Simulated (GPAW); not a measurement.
# Quasiparticle gap of HfSeS (P3m1) in GPAW

Wanted: ground state, empty states, screening and self-energy for HfSeS (P3m1).

Method: LDA and many-body steps on it, plane waves, in GPAW 26.7.0.

### 1. Starting point

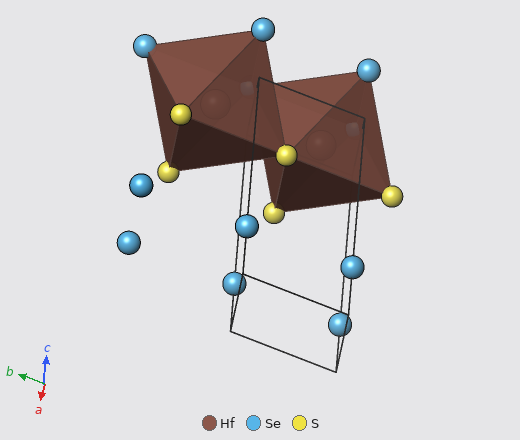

The starting structure, seen from a free direction (hafnium brown, selenium blue, sulfur yellow). 1×2×1 cells are drawn. Bonds to atoms that aren't drawn are left out. Some periodic images of atoms are drawn too.

The cell and positions are those that the Materials Project relaxed with its own functionals (PBE, PBE+U or r2SCAN), kept fixed. Spin-orbit coupling is left out unless a step names it.

### 2. Ground state

This step: GPAW 26.7.0; DFT, LDA, plane waves, PAW.

The ground-state density comes first.

Input file run.py:

```python
import json
import numpy as np
from gpaw.mpi import world
from ase import Atoms
from gpaw import GPAW, PW, FermiDirac

atoms = Atoms(['Hf', 'Se', 'S'],
    cell=[[3.7020407655, 0.0000000000, 0.0000000000],
      [-1.8510203827, 3.2060613488, 0.0000000000],
      [0.0000000000, 0.0000000000, 6.2831612907]],
    scaled_positions=[[0.6666666667, 0.3333333333, 0.9881210900],
      [0.0000000000, 0.0000000000, 0.2424842600],
      [0.3333333333, 0.6666666667, 0.7693946500]],
    pbc=(True, True, True))
calc = GPAW(mode=PW(450),
    xc='LDA',
    kpts={'size': (6, 6, 4), 'gamma': True},
    occupations=FermiDirac(0.001),
    nbands=-7,
    convergence={'density': 1e-6, 'bands': -3},
    maxiter=100,
    txt='gs.txt')
atoms.calc = calc
res = {'energy': atoms.get_potential_energy()}
kpts = calc.get_ibz_k_points()
res['kpts'] = kpts
res['eigenvalues'] = [calc.get_eigenvalues(kpt=k) for k in range(len(kpts))]
res['n_electrons'] = calc.get_number_of_electrons()
calc.write('gs.gpw')

if world.rank == 0:
    with open('result.json', 'w') as f:
        json.dump(res, f, default=lambda x: x.tolist())
```

The run is started by

```
mpirun -n 4 gpaw python run.py
```

Numbers of over 12 decimals in the logs are rounded to 6 here.

The program printed:

```text
__  _  _
 | _ |_)|_||  |
 |__||  | ||/\| - 26.7.0

Input parameters:
  mode=PW(ecut=450.000000),
  convergence={'density': 1e-06, 'bands': -3},
  kpts=MonkhorstPack(size=(6, 6, 4), gamma=True),
  maxiter=100,
  nbands=-7,
  occupations=Occupations(name='fermi-dirac', width=0.001, fixmagmom=False),
  xc=XC(name='LDA')
  [... matrices ...]
Diagonalizing LCAO Hamiltonian
Converting LCAO to pw mode

            Hf
        S

       Se

Atoms  # Å, Bohr magnetons
|   | symbol |         x |        y |        z |    initial magnetic moments |
| 0 |     Hf |  1.851020 | 1.068687 | 6.208524 | ( 0.0000,  0.0000,  0.0000) |
| 1 |     Se |  0.000000 | 0.000000 | 1.523568 | ( 0.0000,  0.0000,  0.0000) |
| 2 |      S | -0.000000 | 2.137374 | 4.834231 | ( 0.0000,  0.0000,  0.0000) |

Unit cell  # Å
| periodic |         x |        y |        z |  lengths |     angles |
|      yes |  3.702041 | 0.000000 | 0.000000 | 3.702041 |  90.000000 |
|      yes | -1.851020 | 3.206061 | 0.000000 | 3.702041 |  90.000000 |
|      yes |  0.000000 | 0.000000 | 6.283161 | 6.283161 | 120.000000 |

Number of symmetries: 6
Symmetry operations  # r_c * U_cc + t_c -> r_c
|   | kind |            matrix            |
| 0 |  σ   |  1, 1, 0,  0,-1, 0,  0, 0, 1 |
| 1 |  E   |  1, 0, 0,  0, 1, 0,  0, 0, 1 |
| 2 |  C3  |  0, 1, 0, -1,-1, 0,  0, 0, 1 |
| 3 |  σ   |  0,-1, 0, -1, 0, 0,  0, 0, 1 |
| 4 |  σ   | -1, 0, 0,  1, 1, 0,  0, 0, 1 |
| 5 |  C3  | -1,-1, 0,  1, 0, 0,  0, 0, 1 |

BZ-sampling:
  Number of BZ points: 144
  Number of IBZ points: 24

  Monkhorst-Pack size: [6, 6, 4]
  Monkhorst-Pack shift: [0.083333, 0.083333, 0.125]

K-points  # in reciprocal-cell coordinates
|     |                                coordinates |     weight |
|   0 | (  0.00000000,   0.00000000,   0.00000000) | 0.00694444 |
|   1 | (  0.00000000,   0.00000000,   0.25000000) | 0.01388889 |
|   2 | (  0.00000000,   0.00000000,   0.50000000) | 0.00694444 |
|   3 | (  0.16666667,   0.00000000,  -0.25000000) | 0.04166667 |
|   4 | (  0.16666667,   0.00000000,   0.00000000) | 0.04166667 |
|   5 | (  0.16666667,   0.00000000,   0.25000000) | 0.04166667 |
|   6 | (  0.16666667,   0.00000000,   0.50000000) | 0.04166667 |
|   7 | (  0.33333333,  -0.16666667,   0.00000000) | 0.04166667 |
|   8 | (  0.33333333,  -0.16666667,   0.25000000) | 0.08333333 |
|   9 | (  0.33333333,  -0.16666667,   0.50000000) | 0.04166667 |
| ... |                                            |            |
|  23 | (  0.50000000,   0.50000000,   0.50000000) | 0.02083333 |

Plane wave coefficients: 1641
Cutoff: 450.000000 eV

Spin-components: 1 (collinear spins)
Bands:           19
Projectors:      16
Spin-degeneracy: 2
Datatype:        complex128

  Storage: CPU
  Wave functions: 11_885_184 bytes (2_971_296 per core)
  Projectors: 17_515_008 bytes (4_378_752 per core)
  [... matrices ...]
Parallelization:
  kpt:    4
  domain: 1
  band:   1

Density:
  Valence electrons: 24.0
  Components: 1
  Grid points: [20 20 32]
  Charge: 0.0  # |e|

Potential:
  Grid points: [20 20 32]

species:
  Hf:
    name:    Hafnium
    Z:       72.0
    valence: 12
    core:    60
    charge:  0.0  # [|e|]
    compensation charges:
      type: gauss
      rc: 0.41  # [Å]
      lmax: 2
    cutoffs:
      filter: 2.36  # [Å]
      core: 4.02  # [Å]
    projectors
    | kind |    occ | energy [eV] | rcut [Å] |
    |   5s |  2.000 |     -66.988 |    1.397 |
    |   6s |  2.000 |      -5.250 |    1.397 |
    |   5p |  6.000 |     -35.740 |    1.307 |
    |   6p |  0.000 |      -1.470 |    1.307 |
    |   5d |  2.000 |      -2.880 |    1.334 |
    |    d |        |      24.331 |    1.334 |

    Using partial waves for Hf as LCAO basis

  Se:
    name:    Selenium
    Z:       34.0
    valence: 6
    core:    28
    charge:  0.0  # [|e|]
    compensation charges:
      type: gauss
      rc: 0.27  # [Å]
      lmax: 2
    cutoffs:
      filter: 1.77  # [Å]
      core: 2.67  # [Å]
    projectors
    | kind |    occ | energy [eV] | rcut [Å] |
    |   4s |  2.000 |     -17.472 |    0.847 |
    |   4p |  4.000 |      -6.656 |    1.005 |
    |    s |        |       9.739 |    0.847 |
    |    p |        |      20.555 |    1.005 |
    |    d |        |       0.000 |    0.847 |

    Using partial waves for Se as LCAO basis

  S:
    name:    Sulfur
    Z:       16.0
    valence: 6
    core:    10
    charge:  0.0  # [|e|]
    compensation charges:
      type: gauss
      rc: 0.24  # [Å]
      lmax: 2
    cutoffs:
      filter: 1.77  # [Å]
      core: 1.66  # [Å]
    projectors
    | kind |    occ | energy [eV] | rcut [Å] |
    |   3s |  2.000 |     -17.278 |    0.974 |
    |   3p |  4.000 |      -7.106 |    0.979 |
    |    s |        |       9.933 |    0.974 |
    |    p |        |      20.105 |    0.979 |
    |    d |        |       0.000 |    0.900 |

    Using partial waves for S as LCAO basis

Reference energy: -486483.086072  # eV

eigensolver:
  PPCG
  Converge bands: -3
  niter=2

density mixing:
  MSR1-Mixer
  Pratt-step length: 0.05
  Maximum mixing coefficient: 0.75
  Old densities: 10
  SVD Regularization: 0.005
  Good broyden scale: 1.0
  Trust region scale: 1.0
  Backstep threshold: 4.0
  History deletion threshold: 6.0
  Fourier metric: weight=20.0, sigma=0.015

occupation numbers:
  Fermi-Dirac:
    width: 0.0010  # eV

poisson solver:
  ecut: 3600.000000  # eV

xc functional:
  name: None

Initialization done in: 0.831 s

convergence criteria:
- Maximum integral of absolute [dens]ity change: 1e-06 electrons / valence electron
- Maximum [total energy] change in last 3 cyles: 0.0005 eV / valence electron
- Maximum integral of absolute [eigenst]ate change: 4e-08 eV^2 / valence electron
maximum number of iterations: 100

SCF iterations
|iter     |     time |      energy | eigst |  dens |
|iter:   1|  |  -22.159024 | +0.74 |       |
|iter:   2|  |  -21.998671 | -0.89 | -1.05 |
|iter:   3|  |  -21.463516 | -0.73 | -1.10 |
|iter:   4|  |  -21.453929 | -1.51 | -1.61 |
|iter:   5|  |  -21.452223c| -2.23 | -1.91 |
|iter:   6|  |  -21.449435c| -2.94 | -2.15 |
|iter:   7|  |  -21.449421c| -4.20 | -3.19 |
|iter:   8|  |  -21.449412c| -5.58 | -3.46 |
|iter:   9|  |  -21.449412c| -6.76 | -3.96 |
|iter:  10|  |  -21.449412c| -7.36 | -4.69 |
|iter:  11|  |  -21.449412c| -7.84c| -5.45 |
|iter:  12|  |  -21.449412c| -8.13c| -5.95 |
|iter:  13|  |  -21.449412c| -8.40c| -6.54c|

Converged in 13 steps
SCF loop duration: 2.383 s (0.183 s/step)
Energy contributions relative to reference atoms: (reference = -486483.086072)
  [... matrices ...]
Energy contributions:
  Kinetic:          18.259495
  Coulomb:         -20.724150
  Zero:             -0.421497
  External:          0.000000
  Xc:              -18.563260
  Entropy:          -0.000000
  Spinorbit:         0.000000
  ----------------------------
  Free energy:     -21.449412
  Extrapolated:    -21.449412

dipole moment: (-5.071711, -12.849458, 21.109425)  # |e|*Ang

Fermi level: 5.453
Eigenvalues  # (at kpt = [0.000, 0.000, 0.000])
| band index |      eig [eV] | occ [0-2] |
|          0 |       -57.355 |     2.000 |
|        ... |               |           |
|          4 |        -8.422 |     2.000 |
|          5 |        -6.956 |     2.000 |
|          6 |         0.054 |     2.000 |
|          7 |         1.964 |     2.000 |
|          8 |         1.964 |     2.000 |
|          9 |         4.584 |     2.000 |
|         10 |         4.917 |     2.000 |
|         11 |         4.917 |     2.000 |
|         12 |         6.387 |     0.000 |
|         13 |         6.387 |     0.000 |
|         14 |         6.944 |     0.000 |
|         15 |         9.315 |     0.000 |
|         16 |         9.996 |     0.000 |
|         17 |         9.996 |     0.000 |
|         18 |        10.273 |     0.000 |

Gap: 0.647 eV
Transition (v -> c):
  (s=0, k=0, n=11, [0.00, 0.00, 0.00]) -> (s=0, k=23, n=12, [0.50, 0.50, 0.50])
Direct/indirect transitions are different
Direct gap: 1.471 eV
Transition at: (s=0, k=0, n=11, [0.00, 0.00, 0.00])
# Writing to gs.gpw (mode='')
  [... matrices ...]
```

It took 4.8 s on 4 MPI ranks of Arm Neoverse V2, shared host; peak memory 0.67 GiB.

Numbers from this step:

* total energy: -21.45 eV
* gap: 0.6467 eV
* k of the valence top: 0, 0, 0
* k of the conduction bottom: 0.5, 0.5, 0.5
* least direct gap: 1.471 eV

The gap is indirect, with the least direct gap 0.82 eV higher.

### 3. Empty states on the mesh, 3×3×2 mesh, 131 bands

The sums over transitions need many empty states on a uniform mesh; this step solves for them.

Input file run.py:

```python
import json
import numpy as np
from gpaw.mpi import world
from gpaw import GPAW

calc = GPAW('gs.gpw').fixed_density(kpts={'size': (3, 3, 2), 'gamma': True},
    parallel={'domain': 1, 'band': 1},
    txt='nscf.txt')
calc.diagonalize_full_hamiltonian(nbands=131)
calc.write('full.gpw', mode='all')
res = {}
kpts = calc.get_ibz_k_points()
res['kpts'] = kpts
res['eigenvalues'] = [calc.get_eigenvalues(kpt=k) for k in range(len(kpts))]
res['n_electrons'] = calc.get_number_of_electrons()

if world.rank == 0:
    with open('result.json', 'w') as f:
        json.dump(res, f, default=lambda x: x.tolist())
```

The run is started by

```
mpirun -n 4 gpaw python run.py
```

The program printed:

```text
Diagonalizing LCAO Hamiltonian
Converting LCAO to pw mode
convergence criteria:
- Maximum integral of absolute [eigenst]ate change: 4e-08 eV^2 / valence electron
maximum number of iterations: 100

SCF iterations
|iter     |     time |      energy | eigst |  dens |
|iter:   1|  |             | +0.49 |       |
|iter:   2|  |             | -0.85 |       |
|iter:   3|  |             | -2.07 |       |
[...]
|iter:   9|  |             | -6.74 |       |
|iter:  10|  |             | -7.29 |       |
|iter:  11|  |             | -7.72c|       |
SCF steps: 11
  __  _  _
 | _ |_)|_||  |
 |__||  | ||/\| - 26.7.0

Input parameters:
  mode=PW(ecut=450.000000),
  convergence={'density': 1e-06, 'bands': -3},
  gpts=array([20, 20, 32]),
  kpts=MonkhorstPack(size=(3, 3, 2), gamma=True),
  maxiter=100,
  nbands=19,
  occupations=Occupations(name='fermi-dirac', width=0.001, fixmagmom=False),
  parallel={'domain': 1, 'band': 1},
  xc=XC(name='LDA')
Matrix size: 1629x1629
# Writing to full.gpw (mode='all')
  [... matrices ...]

timing:  # [seconds]
  Total: 7.017  # ━━━━━━━━━━━━━━━━━━━━━━━━━━━━━━━━━━━━━━━━━━━━━━━━━━━━━━━━━━━
```

The job ended after 10 s (4 MPI ranks; peak memory 1.3 GiB).

Numbers from this step:

```yaml
gap: 0.8242 eV
k_of_the_valence_top: 0, 0, 0
k_of_the_conduction_bottom: 0.3333, 0, 0.5
least_direct_gap: 1.471 eV
k_points_computed: 6
lowest_point_of_the_top_converged_band_above_the_valence_top: 70.4147 eV
```

On this mesh the gap is 0.824 eV. The earlier step found 0.647 eV, so this mesh misses an edge.

### 4. Screening and self-energy, 3×3×2 mesh, 121 bands, screening to 80 eV

Now the one-shot GW correction: screening in the RPA, then the self-energy of the levels asked for.

This step: G0W0 on LDA, plane waves, PAW.

Input file run.py:

```python
import json
import numpy as np
from gpaw.mpi import world
from gpaw.response.g0w0 import G0W0

gw = G0W0('full.gpw',
    filename='gw',
    kpts=[0, 3],
    bands=(10, 14),
    ecut=80,
    nbands=121,
    integrate_gamma='WS',
    ppa=True)
gw.calculate()
res = {mode: {k: v for k, v in r.items() if k != 'sigma_eskwn'}
       for mode, r in gw.all_results.items()}

if world.rank == 0:
    with open('result.json', 'w') as f:
        json.dump(res, f, default=lambda x: x.tolist())
```

The run is started by

```
mpirun -n 4 gpaw python run.py
```

The program printed:

```text
Using integrator: PointIntegrator
FrequencyGridDescriptor(from 0.000+0.000j to 0.000+27.211j eV, 2 points)
Nonperiodic BCs:  [False False False]
Using integrator: PointIntegrator
FrequencyGridDescriptor(from 0.000+0.000j to 0.000+27.211j eV, 2 points)
Nonperiodic BCs:  [False False False]
  ___  _ _ _
 |   || | | |
 | | || | | |
 |__ ||_____|
 |___|

BZ k-points: Symmetries present (total): 6

  [... matrices ...]
18 k-points: 3 x 3 x 2 Monkhorst-Pack grid + [0.000000,0.000000,1/4]
6 k-points in the irreducible part of the Brillouin zone
       k-points in crystal coordinates                weights
   0:     0.00000000    0.00000000    0.00000000          1/18
   1:     0.00000000    0.00000000    0.50000000          1/18
   2:     0.33333333    0.00000000    0.00000000          6/18
   3:     0.33333333    0.00000000    0.50000000          6/18
   4:     0.33333333    0.33333333    0.00000000          2/18
   5:     0.33333333    0.33333333    0.50000000          2/18

Distributing spins, k-points and bands (1 x 2 x 4) over 4 processes
Number of blocks: 1

Quasi particle states:
k-points (IBZ indices): [0, 3]
Band range: (10, 14)
  [... matrices ...]
Computational parameters:
Plane wave cut-off: 80 eV
Number of bands: 121
Coulomb cutoff: None
Broadening: 0.1 eV

fxc modes: GW
Kernel: RPA
Using Godby-Needs plasmon-pole approximation:
  Fitting energy: i*E0, E0 = 1.000 Hartree
Summing all q:

Calculating screened Coulomb potential
No Coulomb truncation
FrequencyGridDescriptor(from 0.000+0.000j to 0.000+27.211j eV, 2 points)
Removing empty qpoint cache files...

Calculating chi0 body with:
    Ground state adapter containing:
    Number of spins: 1
    Number of kpoints: 18
    Number of irreducible kpoints: 6
    Number of completely occupied states: 12
    Number of partially occupied states: 12
    Occupied states memory: 2.34375 M / cpu

    Linear response parametrization:
    q_c: [0.0, 0.0, 0.0]
    Number of frequency points: 2
    Planewave cutoff: 80.0
    Number of bands: 121
    Number of planewaves: 135
    Broadening (eta): 1e-06
    comm.size: 4
    kncomm.size: 4
    blockcomm.size: 1

    Memory estimate of potentially large arrays:
        chi0_wGG: 0.556183 M / cpu
Integrating chi0 body.

Symmetries of q_c:
    Direct symmetries (Uq -> q): 6
    Indirect symmetries (TUq -> q): 6
In total 12 allowed symmetries.

  [... matrices ...]
6 groups of equivalent kpoints. 66.666667% reduction.

Integral kind: response function
Integrating chi0 head and wings.

Symmetries of q_c:
    Direct symmetries (Uq -> q): 6
    Indirect symmetries (TUq -> q): 6
In total 12 allowed symmetries.

  [... matrices ...]
6 groups of equivalent kpoints. 66.666667% reduction.

Integral kind: response function wings

Calculating chi0 body with:
    Ground state adapter containing:
    Number of spins: 1
    Number of kpoints: 18
    Number of irreducible kpoints: 6
    Number of completely occupied states: 12
    Number of partially occupied states: 12
    Occupied states memory: 2.34375 M / cpu

[... the further q-points ...]

Results:
f:      Occupation numbers
eps:     KS-eigenvalues [eV]
vxc:     KS vxc [eV]
exx:     Exact exchange [eV]
sigma:   Self-energies [eV]
dsigma:  Self-energy derivatives
Z:       Renormalization factors
qp:      QP-energies [eV]

k-point 0 (0): (0.000, 0.000, 0.000)                GW
band       f     eps     vxc     exx   sigma  dsigma       Z      qp
                                                                   GW
  10   1.000   4.917 -16.201 -18.284   1.919  -0.273   0.786   4.788
  11   1.000   4.917 -16.201 -18.284   1.919  -0.273   0.786   4.788
  12   0.000   6.387 -16.354 -10.569  -4.449  -0.265   0.791   7.444
  13   0.000   6.387 -16.354 -10.569  -4.449  -0.265   0.791   7.444

k-point 1 (3): (0.333, 0.000, 0.500)                GW
band       f     eps     vxc     exx   sigma  dsigma       Z      qp
                                                                   GW
  10   1.000   3.758 -15.114 -17.521   2.139  -0.282   0.780   3.550
  11   1.000   3.793 -15.575 -17.858   2.037  -0.276   0.784   3.600
  12   0.000   5.741 -14.832  -9.719  -4.027  -0.259   0.794   6.603
  13   0.000   7.972 -17.747 -11.422  -4.855  -0.280   0.781   9.120
```

Wall time 9.2 s (4 MPI ranks); peak memory 1.2 GiB; 36 s of CPU time.

This step gave:

```
G0W0 gap on the points computed              : 1.815 eV
least direct G0W0 gap on the computed points : 2.656 eV
Z at the valence top                         : 0.7857
Z at the conduction bottom                   : 0.7944
starting gap on the mesh                     : 0.8242 eV
k of the valence top                         : 0, 0, 0
k of the conduction bottom                   : 0.3333, 0, 0.5
```

The gap on the mesh goes from 0.82 eV to 1.82 eV, a correction of +0.99 eV. The start differs from the 0.65 eV found before because the two sample other k points.

Limits: finite bands, cutoff and mesh; no spin-orbit coupling; coarse k mesh. v1 is the top filled band, c1 the lowest empty one. Levels before and after the correction, in eV, zero at the valence-band top of each column:

|  | conduction bottom | valence top |
| --- | --- | --- |
| Kohn-Sham | 0.82 | 0.00 |
| G0W0 | 1.82 | 0.00 |

|  | level | energy (eV) |
| --- | --- | --- |
| Kohn-Sham | Γ v2-v1 | 0.000 |
| Kohn-Sham | Γ c1-c2 | 1.471 |
| Kohn-Sham | (0.333 0 0.5) v2 | -1.159 |
| Kohn-Sham | (0.333 0 0.5) v1 | -1.124 |
| Kohn-Sham | (0.333 0 0.5) c1 | 0.824 |
| Kohn-Sham | (0.333 0 0.5) c2 | 3.055 |
| G0W0 | Γ v2-v1 | 0.000 |
| G0W0 | Γ c1-c2 | 2.656 |
| G0W0 | (0.333 0 0.5) v2 | -1.238 |
| G0W0 | (0.333 0 0.5) v1 | -1.188 |
| G0W0 | (0.333 0 0.5) c1 | 1.815 |
| G0W0 | (0.333 0 0.5) c2 | 4.332 |

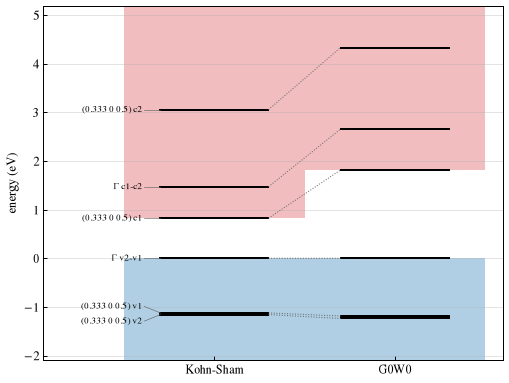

Levels before and after the correction. Shaded: valence and conduction bands.

### 5. Where the time went

Times are wall times on 4 MPI ranks of Arm Neoverse V2, shared host, good to a factor of about two.

| step | time | share | memory (GiB) |
| --- | --- | --- | --- |
| ground state | 4.8 s | 20 % | 0.67 |
| empty states on the mesh | 10 s | 42 % | 1.3 |
| screening and self-energy | 9.2 s | 38 % | 1.2 |

### 6. Outcome

| Quantity | Value |
| --- | --- |
| LDA gap | 0.65 eV, indirect |
| G0W0 gap on the mesh | 1.82 eV |
| G0W0 gap over the zone (rigid shift) | 1.64 eV |
| GW settings | 3×3×2 mesh, 121 bands, screening to 80 eV, Godby-Needs plasmon pole |
| known limits | not at the basis limit; no spin-orbit coupling; coarse k mesh |

**Reading.** G0W0 moves the gap on the mesh from 0.82 eV to 1.82 eV (+0.99 eV), with Z of 0.79 and 0.79 at the edges. The mesh misses the band edges by 0.18 eV in all; a rigid shift gives 1.64 eV for the zone. Only 2 of the mesh's irreducible points were corrected, so a valley elsewhere could overtake. Bands and cutoff are finite, so the gap is not at the basis limit. The miss can reach some tenths of an eV and take either sign; the mesh is an error of its own. These stock PAW sets were not made for GW; the filled d or f shell of Hf and Se lies in the frozen core, which bears on start and correction. In the G0W0 run levels were corrected at 2 k points alone, so a gap called «on the mesh» is the least over those, and an edge elsewhere would be missed. A denser mesh or path gives a starting gap of 0.65 eV: the GW mesh misses a band edge, so its gaps are not the fundamental one. The 3×3×2 mesh is coarse for this cell, which bears on the long-range parts of exchange and screening. The many-body steps are scalar-relativistic: spin-orbit coupling is not in them.

[Paths, hosts, dates, memory and timing lines, banners, echoed tables and standing remarks are left out of the program output.]

[Logs are printed without paths, hosts, clocks, repeated set-up lines and the standing remarks that a program may print on its own settings, such as how far it seeks lower states.]

[Runs of the session that timed out or met a known fault of the program may be left out.]

[Hosts, paths, dates, database ids (printed as entryN), source tags and the programs' standing remarks are cut or masked in the printed files.]
